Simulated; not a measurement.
# Neighbours in CsHgBr₃, shell by shell

CsHgBr₃, cubic, space group Pm3̄m (No. 221), with a = 5.534 Å. This is the relaxed structure, by PBEsol.

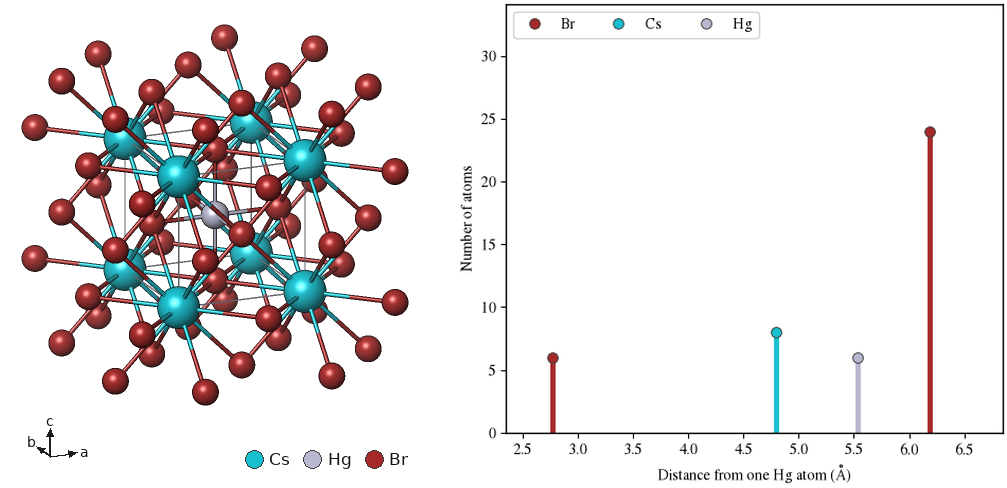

Counting outward from one Hg, the atoms come in shells: 6 Br at 2.77 Å, 8 Cs at 4.79 Å, 6 Hg at 5.53 Å and 24 Br at 6.19 Å. These are the distances at which a pair distribution function of the crystal peaks. The nearest other Hg atoms lie 5.53 Å away, 2.00 times as far as the first shell.

| distance (Å) | element | atoms |
| --- | --- | --- |
| 2.767 | Br | 6 |
| 4.793 | Cs | 8 |
| 5.534 | Hg | 6 |
| 6.187 | Br | 24 |

Run time: 8.2 s on 4 threads of Arm Neoverse V2, shared host (cell relaxation, PBEsol, CsHgBr3, 5 atoms, k-mesh 6×6×6, cutoff 420 eV).
